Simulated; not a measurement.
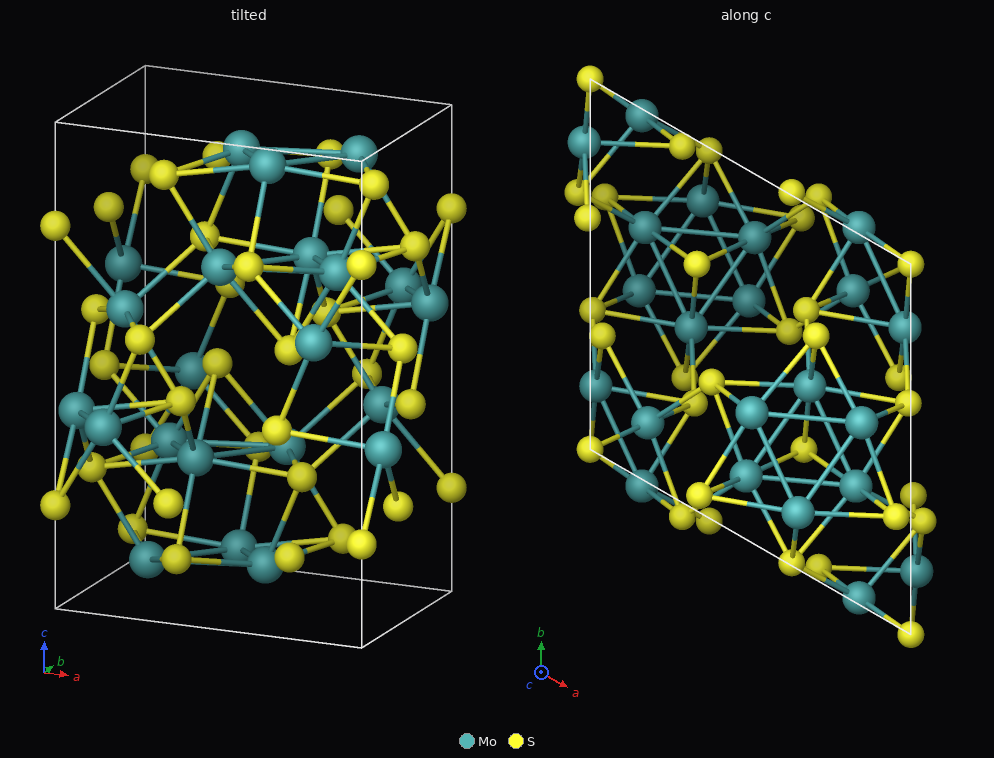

The image is a ball-and-stick drawing of a crystal, viewed slightly off an axis and along the c axis. The wireframe shows the conventional unit cell.

Explain the picture.

The stoichiometry is Mo$_{3}$S$_{4}$. It belongs to space group R-3 (No. 148) and has a rhombohedral (trigonal R) lattice. The cell holds 42 atoms (18 Mo, 24 S), Z = 6. Within bonding distance, the neighbour counts come to Mo 7 and S 3 to 4 (mean 3.8). Not all metal-metal contacts are counted.

It goes back to a structure as deposited in the Crystallography Open Database. The cell was then strained or its atoms displaced on purpose. The atoms were relaxed in a fixed cell with the program, DFT, PBE, plane-wave PAW, scalar-relativistic, frozen cores.

At this level of theory the cell isn't at rest (compressed, at 8 GPa), so its distances can differ from those at equilibrium, the more so the softer the solid.

The run behind this (14 atoms in its input) took 62 s (wall time) on 4 threads of Intel Xeon Platinum 8259CL (Skylake/Cascade Lake), with a peak memory of 1.2 GiB. The host was shared with other jobs. The program was a development build.
